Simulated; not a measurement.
# ZrO2 (Pca2_1): N_O, q = −1, part 2 of 2

Aim: the structure, spin and electronic states of N_O in ZrO2 (Pca2_1) with charge −1. The model is a cell of 96 host atoms with 1 O taken out and 1 N put in.

Plane-wave PAW DFT, PBEsol; relaxation and single points of a defect supercell at fixed charge in a uniform background.

So far: The starting structure; Geometry, PBEsol.

### 3. Levels and charges at this geometry

Level of this step: plane-wave PAW DFT, PBEsol; single point of a charged defect supercell on the structure relaxed with PBEsol; PAW set soft_1.

Defect states can disperse in a cell of this size, so the energy is taken again at a 2×2×2 shifted mesh, on the relaxed structure. This run also reports how far each state near the gap is spread.

The sampling is now a 2×2×2 shifted mesh.

File qm1.point/input.yaml:

```yaml
crystal:
  checkpoint: "../qm1.relax.run"
  host: checkpoint
total_charge: -1
basis:
  ecutwfc: 420
  xc_grid: 2
hamiltonian:
  xc: pbesol
  pseudopotentials: { kind: paw, paw: { folder: soft_1 }, xc_functional: pbe }
kpoints:
  mp_grid: { grid: [2, 2, 2], shift: [0.5, 0.5, 0.5] }
scf:
  occupations: { method: fermi_dirac, width: 0.01 }
  max_iter: 100
output:
  forces: true
  eigenvalues: true
  charged_corrections:
    epsilon: [5.41, 5.73, 5.43]
    static_epsilon: [22.67, 29.02, 27.41]
    defect_position: [0.548941, 0.534978, 0.554299]
  eigenstates: { localisation: true }
  populations: true
  band_densities: [{ bands: [v1, v1] }, { bands: [c1, c1] }]
  write_density: true
  write_potential: true
  volumetric_format: npy
  elf: true
checkpoint:
  read: "../qm1.relax.run"
  write: "../qm1.point.run"
  compress: false
  write_wavefunctions: false
  write_every: 100000
```

Launch:

```console
$ dft run input.yaml --threads 8 --pin off --max-ram 22609MiB --backend cpu --events-out ev --progress --plain --runs-dir out
```

Numbers of over 12 decimals in the logs are rounded to 6 here.

Log:

```text
[...]
crystal.checkpoint: the structure is that of <dir>, a `relax` run, at its step 6: its result, under pbesol at a charge of -1 e; 96 atoms read, 0 with a starting moment; crystal.structure_sha256 for this input is
[...]
Crystal: 96 atoms, lattice volume = 1076.888 Å³
Basis set: ecut = 420 eV, 21045 PW (Γ), exchange–correlation on 144×160×144 points (8 copies of the dense FFT grid, shifted against one another)
Bands: 480, of which v1, the nominal top of the filled ones, is band 384 counted from 1 (383 counted from 0)
Symmetry: 1 space group operations
[...]
k-points: 4 of 8 (time reversal used)
[...]
Stability of the state it starts from, as read at its close in the unpolarized treatment: not read negative (Ritz values of 1 − χ₀K, real part plus size of imaginary part, from 1.1 to 2.0, by its mixing steps under no symmetry)
[...]
iter 1 solved again at ethr=4.51e-8 eV; its pass at ethr=3.10e-3 eV (dr2=3.47e-4 eV) is discarded
[...]
SCF iter   5: F=-167986.832326 eV  HF=-167986.832326 eV  |F-HF|=2.64e-8  |Δ(HF+E_count)|=   7.24e-8  Δρ=2.17e-6  dr2=4.23e-8  ethr=1.30e-11  ⟨swp⟩=7.8  Hψ=10581  notcnv=0
SCF 1 converged in 5 iterations: F = -167986.832326 eV  dr2 = 4.23e-8
[...]
SCF converged after 5 iterations
Free energy (F): -167986.832326 eV
[...]
Internal energy: -167986.832326 eV  (E = F + TS)
E sigma→0 (E₀):  -167986.832326 eV
Fermi energy:    13.440695 eV
[...]
--- Forces (eV/Å), atoms counted from 1 ---
  atom   1  Zr     0.00175196     0.00675921    -0.00660939
  atom   2  Zr     0.00774864     0.00187655    -0.00382403
  [... 1 atom left out ...]
  atom   4  Zr    -0.00780457    -0.00575189    -0.00588931
  [... 37 atoms left out ...]
  atom  42  O      0.00621810     0.00875088     0.01051199
  [... 5 atoms left out ...]
  atom  48  O     -0.00232048     0.00138599    -0.00090467
  [... 12 atoms left out ...]
  atom  61  O      0.00080927    -0.00046352     0.00505342
  [... 15 atoms left out ...]
  atom  77  Zr    -0.01697230    -0.01129090    -0.00627367
  [... 1 atom left out ...]
  atom  79  Zr     0.00016965    -0.00412247    -0.00328520
  [... 5 atoms left out ...]
  atom  85  O      0.00109848    -0.00353857     0.00505248
  [... 4 atoms left out ...]
  atom  90  O      0.00467825     0.00682800     0.01187887
  atom  91  O     -0.00086085    -0.00139630     0.00415747
  [... 1 atom left out ...]
  atom  93  N      0.01213100     0.00578512     0.00343549
  [... 3 atoms left out ...]
  max |Σ_I F_I| component: 7.43e-5 eV/Å
[...]
F Makov-Payne    = n/a  (the rows are of the electrons' constant alone; dft place-levels tells what screens the charge)
[...]
--- Band table (eV) ---
[...]
[... further k-points left out ...]
--- Löwdin populations: 96 sites ---
  site symbol       q [e]
     0     Zr     10.5883
     1     Zr     10.5871
  [... 1 atom left out ...]
     3     Zr     10.6546
  [... 37 atoms left out ...]
    41      O      6.6621
  [... 5 atoms left out ...]
    47      O      6.6665
  [... 12 atoms left out ...]
    60      O      6.6589
  [... 15 atoms left out ...]
    76     Zr     10.6611
  [... 1 atom left out ...]
    78     Zr     10.6823
  [... 5 atoms left out ...]
    84      O      6.6605
  [... 4 atoms left out ...]
    89      O      6.6631
    90      O      6.6585
  [... 1 atom left out ...]
    92      N      5.7227
  [... 3 atoms left out ...]
  spilling = 0.004191 (of n_electrons = 768.000000)
--- Band densities, each state counted as filled ---
  window                                       electrons  max residual (eV)  cut levels
  bands: [v1, v1]                               2.000000             3.3e-9           0
  bands: [c1, c1]                               2.000000             1.0e-4           0
```

Run time: 1.8 min. Hardware: 8 threads of Arm Neoverse V2, shared host; peak memory 8.5 GiB.

Reading the cycles: dr2 is the Hartree energy of the density residual (eV), the measure of convergence; HF is the Harris–Foulkes estimate of the energy, which meets the free energy F at convergence.

Under PBEsol at a 2×2×2 shifted mesh the largest force component on this structure is 0.02 eV/Å.

From eigenstates.tsv, first k-point; energies on the run's zero. The participation number counts the atoms that a state is spread over, of 96; bands count from 0.

```
spin  band  energy (eV)  occupation  participation  largest share on  share
both   378       10.880        2.00           32.9               O69   0.09
both   379       10.936        2.00           33.8               O18   0.07
both   380       10.993        2.00           26.6               O22   0.07
both   381       11.233        2.00            5.5               N93   0.40
both   382       11.338        2.00            5.1               N93   0.42
both   383       11.859        2.00            3.4               N93   0.53
both   384       15.038        0.00           54.8               Zr6   0.05
both   385       15.068        0.00           54.6              Zr54   0.04
both   386       15.124        0.00           54.1              Zr80   0.04
both   387       15.149        0.00           55.0              Zr31   0.05
both   388       15.212        0.00           60.6              Zr27   0.03
```

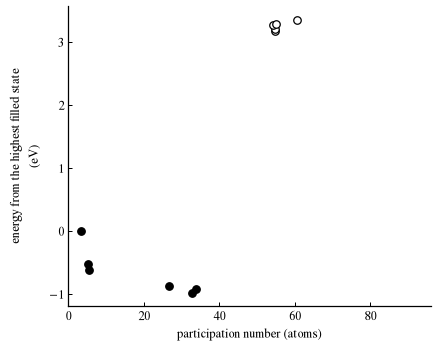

States next to the filling edge at the first k-point: energy against spread. Filled marks are occupied, open marks empty.

Under PBEsol at the first k-point of a 2×2×2 shifted mesh, the highest filled state is spread over 3 of 96 atoms, and the lowest empty one, 3.18 eV above it, is spread over 55 of 96 atoms.

Löwdin populations of the atoms near the centre, and their excess over far atoms of the same element, which can also hold differences between inequivalent host sites (the log counts sites from 0):

```
atom  distance from the centre (Å)  electrons  excess
 N93                          0.03      5.723       -
Zr79                          1.99     10.682   0.095
 Zr4                          2.08     10.655   0.067
Zr77                          2.09     10.661   0.073
 O91                          2.59      6.658  -0.009
 O42                          2.76      6.662  -0.005
 O90                          2.77      6.663  -0.004
 O48                          2.83      6.666  -0.001
```

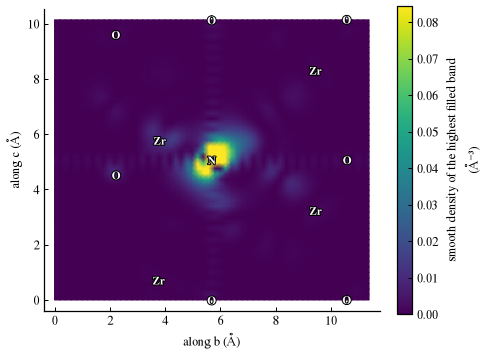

Smooth density of the highest filled band in the bc plane at fractional x = 0.549, through the centre, with atoms of Zr and O and N within 0.45 Å of it.

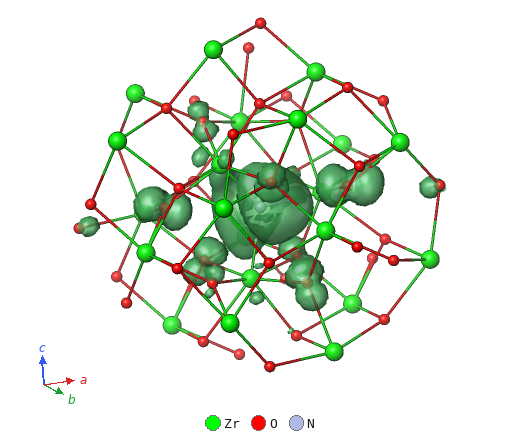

Surface of smooth density of the highest filled band = 0.021 Å⁻³, which holds about 70 % of the integral of its size. Atoms within 5.5 Å of the centre are drawn.

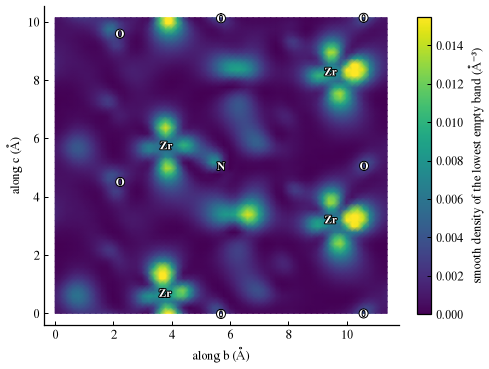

Smooth density of the lowest empty band in the bc plane at fractional x = 0.549, through the centre, with atoms of Zr and O and N within 0.45 Å of it.

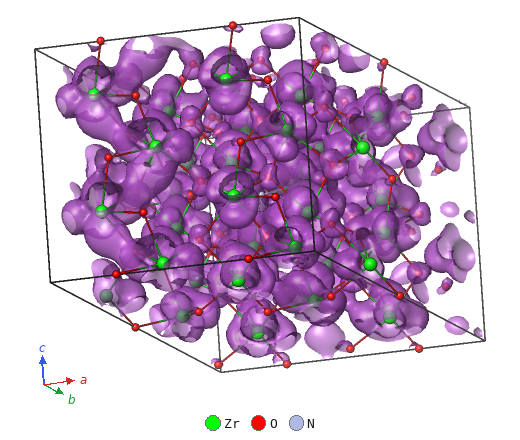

Surface of smooth density of the lowest empty band = 0.0021 Å⁻³, which holds about 70 % of the integral of its size. Bonds to atoms that aren't drawn are left out.

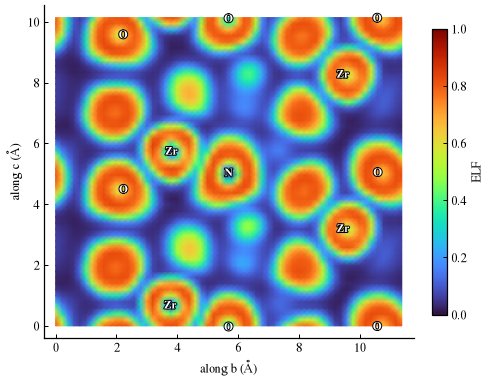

ELF in the bc plane at fractional x = 0.549, through the centre, with atoms of Zr and O and N within 0.45 Å of it. It is the smooth field of the valence electrons, not physical close to the nuclei.

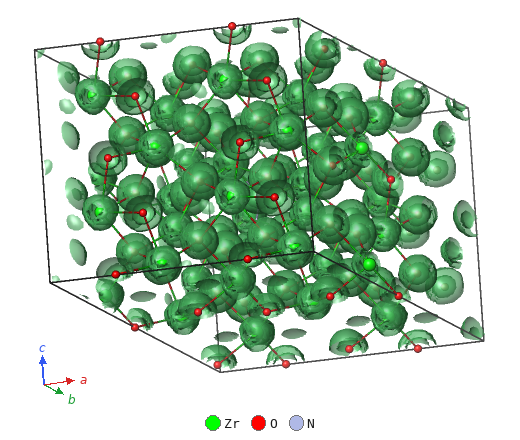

Surface of ELF = 0.76. Bonds to atoms that aren't drawn are left out.

### 4. One more run at this charge

The first relaxation is repeated from another random start, with a change in its input.

File qm1.try0/input.yaml:

```yaml
crystal:
  lattice:
    - [5.25687232, 0.0, 0.0]
    - [5.25687232, 10.1001496, 0.0]
    - [0.0, 0.0, 5.07055471]
  atoms:
    - { symbol: Zr, position: [0.16486166, 0.86641349, 0.74732522] }
    - { symbol: Zr, position: [0.66486166, 0.36641349, 0.74732522] }
    - { symbol: Zr, position: [0.39768863, 0.13358651, 0.74732522] }
    - { symbol: Zr, position: [0.89768863, 0.63358651, 0.74732522] }
    - { symbol: Zr, position: [0.33513834, 0.63358651, 0.24732522] }
    - { symbol: Zr, position: [0.83513834, 0.13358651, 0.24732522] }
    - { symbol: Zr, position: [0.10231137, 0.36641349, 0.24732522] }
    - { symbol: Zr, position: [0.60231137, 0.86641349, 0.24732522] }
    - { symbol: O, position: [0.500915, 0.73094175, 0.50007719] }
    - { symbol: O, position: [1.000915, 0.23094175, 0.50007719] }
    - { symbol: O, position: [0.40211746, 0.96502243, 0.60859858] }
    - { symbol: O, position: [0.90211746, 0.46502243, 0.60859858] }
    - { symbol: O, position: [0.33216231, 0.53497757, 0.60859858] }
    - { symbol: O, position: [0.83216231, 0.03497757, 0.60859858] }
    - { symbol: O, position: [0.4627985, 0.26905825, 0.50007719] }
    - { symbol: O, position: [0.9627985, 0.76905825, 0.50007719] }
    - { symbol: O, position: [0.16783769, 0.96502243, 0.10859858] }
    - { symbol: O, position: [0.66783769, 0.46502243, 0.10859858] }
    - { symbol: O, position: [-0.000915, 0.76905825, 7.719e-05] }
    - { symbol: O, position: [0.499085, 0.26905825, 7.719e-05] }
    - { symbol: O, position: [0.09788254, 0.53497757, 0.10859858] }
    - { symbol: O, position: [0.59788254, 0.03497757, 0.10859858] }
    - { symbol: O, position: [0.0372015, 0.23094175, 7.719e-05] }
    - { symbol: O, position: [0.5372015, 0.73094175, 7.719e-05] }
  supercell: [2, 1, 2]
  defects: [{ substitution: { at: 92, symbol: "N" } }]
total_charge: -1
basis:
  ecutwfc: 420
  xc_grid: 2
hamiltonian:
  xc: pbesol
  pseudopotentials: { kind: paw, paw: { folder: soft_1 }, xc_functional: pbe }
kpoints:
  mp_grid: { grid: [1, 1, 1], shift: [0.25, 0.25, 0.25] }
scf:
  occupations: { method: fixed }
  max_iter: 100
output:
  forces: true
  charged_corrections:
    epsilon: [5.41, 5.73, 5.43]
    static_epsilon: [22.67, 29.02, 27.41]
    defect_position: [0.548941, 0.534978, 0.554299]
relax:
  f_tol: 0.02
  max_steps: 40
  random_displacement: { amplitude: 0.15, seed: 265 }
```

Log:

```text
[...]
Crystal: 96 atoms, lattice volume = 1076.888 Å³
Basis set: ecut = 420 eV, 21045 PW (Γ), exchange–correlation on 144×160×144 points (8 copies of the dense FFT grid, shifted against one another)
Bands: 480, of which v1, the nominal top of the filled ones, is band 384 counted from 1 (383 counted from 0)
Symmetry: 1 space group operations
k-points: 1
[...]
SCF iter   1: F=—  HF=-167978.320142 eV  |F-HF|=—  |Δ(HF+E_count)|=         —  Δρ=6.09e-2  dr2=4.55e1  ethr=3.10e-3  ⟨swp⟩=4.0  Hψ=1478  notcnv=0  defer=94
[...]
SCF iter  10: F=-167970.786747 eV  HF=-167970.786746 eV  |F-HF|=5.86e-7  |Δ(HF+E_count)|=   2.36e-7  Δρ=1.05e-5  dr2=1.02e-6  ethr=1.30e-9  ⟨swp⟩=4.0  Hψ=1447  notcnv=0
SCF 1 converged in 10 iterations: F = -167970.786747 eV  dr2 = 1.02e-6
[...]
relax step   1: F+E_penalty+E_count = -167970.78674685 eV  Δ(F+E_penalty+E_count) = +0.000e0 eV  max|allowed force component| = 6.000e0 eV/Å  Δτ_max = 0.0000 Å  (10 SCF iters, dr2 threshold 1.00e-5 eV, accepted)
[...]
relax step   2: F+E_penalty+E_count = -167983.63580404 eV  Δ(F+E_penalty+E_count) = -1.285e1 eV  max|allowed force component| = 1.707e0 eV/Å  Δτ_max = 0.1948 Å  (7 SCF iters, dr2 threshold 1.00e-4 eV, accepted)
[...]
relax step   5: F+E_penalty+E_count = -167986.81619448 eV  Δ(F+E_penalty+E_count) = -2.963e-2 eV  max|allowed force component| = 5.747e-2 eV/Å  Δτ_max = 0.0136 Å  (5 SCF iters, dr2 threshold 6.30e-6 eV, accepted)
[...]
relax step   6: F+E_penalty+E_count = -167986.81724354 eV  Δ(F+E_penalty+E_count) = -1.049e-3 eV  max|allowed force component| = 1.275e-2 eV/Å  Δτ_max = 0.0031 Å  (6 SCF iters, accepted)
NSCF: frozen V_eff on 1 k-points
[...]
SCF converged after 6 iterations
Free energy (F): -167986.817244 eV
[...]
Internal energy: -167986.817244 eV  (E = F + TS)
E sigma→0 (E₀):  -167986.817244 eV
Fermi energy:    11.854466 eV
[...]
--- Forces (eV/Å), atoms counted from 1 ---
  atom   1  Zr     0.00270508     0.00339126    -0.00014058
  atom   2  Zr    -0.00996817    -0.00529954    -0.00009937
  [... 1 atom left out ...]
  atom   4  Zr    -0.00002482     0.00964207     0.00317343
  [... 37 atoms left out ...]
  atom  42  O      0.00315570    -0.00374815    -0.00020993
  [... 5 atoms left out ...]
  atom  48  O     -0.00242359    -0.00322742    -0.00093920
  [... 12 atoms left out ...]
  atom  61  O      0.00013057    -0.00030755     0.00100452
  [... 15 atoms left out ...]
  atom  77  Zr     0.00993790     0.00981577    -0.00329011
  [... 1 atom left out ...]
  atom  79  Zr    -0.00042371    -0.00660183    -0.00124380
  [... 5 atoms left out ...]
  atom  85  O     -0.00086435     0.00194235     0.00019464
  [... 4 atoms left out ...]
  atom  90  O     -0.00600961     0.00453382     0.00167770
  atom  91  O      0.00202670    -0.00920260    -0.00047852
  [... 1 atom left out ...]
  atom  93  N      0.00262330     0.00149682    -0.00334549
  [... 3 atoms left out ...]
  max |Σ_I F_I| component: 9.88e-6 eV/Å
[...]
--- Band table (eV) ---
[...]
--- Relaxed structure (6 steps of the walk, 6 accepted, 0 SCFs on fresh bases) ---
  F+E_penalty+E_count = -167986.81724354 eV   max|allowed force component| = 1.275e-2 eV/Å
  atoms:
    - { symbol: Zr, position: [0.079791, 0.868192, 0.376292] }
    - { symbol: Zr, position: [0.330047, 0.368622, 0.376922] }
    [... 1 atom left out ...]
    - { symbol: Zr, position: [0.451113, 0.631783, 0.381557] }
    [... 37 atoms left out ...]
    - { symbol: O, position: [0.328716, 0.466492, 0.557637] }
    [... 5 atoms left out ...]
    - { symbol: O, position: [0.263668, 0.734368, 0.502035] }
    [... 12 atoms left out ...]
    - { symbol: O, position: [0.665310, 0.536004, 0.301736] }
    [... 15 atoms left out ...]
    - { symbol: Zr, position: [0.661232, 0.634281, 0.624884] }
    [... 1 atom left out ...]
    - { symbol: Zr, position: [0.549088, 0.372795, 0.626102] }
    [... 5 atoms left out ...]
    - { symbol: O, position: [0.665325, 0.539352, 0.812040] }
    [... 4 atoms left out ...]
    - { symbol: O, position: [0.836039, 0.466790, 0.557285] }
    - { symbol: O, position: [0.493179, 0.778360, 0.502395] }
    [... 1 atom left out ...]
    - { symbol: N, position: [0.549098, 0.537334, 0.556261] }
    [... 3 atoms left out ...]
```

Wall time 1.7 min (8 threads); peak memory 2.9 GiB; 13 min of CPU time.

The change under test: another random start. Keys that steer the run, such as step limits, occupations and the start, can differ too, as the input shows.

Relaxation path:

```
step  energy less that of the first step (eV)  largest force component (eV/Å)
   1                                   0.0000                          6.0001
   2                                 -12.8491                          1.7072
   3                                 -15.9485                          0.4854
   4                                 -15.9998                          0.2791
   5                                 -16.0294                          0.0575
   6                                 -16.0305                          0.0127
```

The atoms that moved most (Å, from the sites as typed, ahead of the random displacement, the mean shift of all atoms taken out):

```
atom      dx      dy      dz  length
 O91  -0.005   0.070  -0.009   0.071
 Zr4   0.028  -0.042   0.047   0.069
 O61   0.011  -0.014  -0.059   0.061
 O85   0.028   0.020   0.046   0.057
Zr77  -0.050  -0.017  -0.021   0.056
 O92   0.022  -0.046   0.002   0.051
Zr79   0.025   0.040  -0.008   0.048
 O90   0.045  -0.006  -0.003   0.045
```

With the change (another random start) the relaxation ends 0.000 eV above the first, level with it.

### 5. What came out

| Property | Result |
| --- | --- |
| charge | −1 |
| total moment | none, the run has no spin polarisation |
| energy gained in the first finished relaxation of this state as set up | 1.99 eV, from the randomly displaced start |
| largest displacement from the ideal sites | 0.07 Å |
| neighbours of N93 | Zr 2.00, Zr 2.07, Zr 2.08, O 2.59, O 2.74, O 2.78 Å |
| correction by place-levels, image charge and alignment (PBEsol) | 0.07 eV |
| move of N93 off its site | 0.03 Å |
| highest filled state at the first k-point | spread over 3 of 96 atoms |
| lowest empty state at the first k-point | 3.18 eV above it, spread over 55 of 96 atoms |

**Reading.** At charge −1 the cell relaxes by 1.99 eV from its start (a figure that depends in part on that start) in its first finished relaxation; after the last one (PBEsol) atoms stand up to 0.07 Å from the ideal sites; at the first k-point the highest filled state is spread over 3 of 96 atoms and the lowest empty one lies 3.18 eV above it. place-levels (PBEsol) holds charge −1 at 0 μB, and puts (0/−1) at 1.03 eV above the valence top, with a gap of 3.86 eV. The energy fell by 1.990 eV from the randomly displaced start; against the sites as typed, O91 ends farthest off, by 0.07 Å, once the mean shift is taken out. Against a neutral run at the same places, place-levels reads the difference in charge as narrow (1.57 Å where it is widest against the cell, wide from 1.62 Å); the carrier so read can be that of either run. With the change (another random start) the relaxation ends 0.000 eV above the first, level with it. What this leaves open: PBEsol makes the gap too small and tends to spread out bound carriers.

[Logs are printed without paths, hosts, clocks, repeated set-up lines and the standing remarks that a program may print on its own settings, such as how far it seeks lower states.]

[Hosts, paths, dates, database ids (printed as entryN), source tags and the programs' standing remarks are cut or masked in the printed files.]

[A defect's name tells the site on which it was built; relaxed atoms can leave that site.]

[For some hosts the program warned that the k-mesh of the response run may be too coarse for force constants and the static dielectric constant; such warnings are not shown here.]
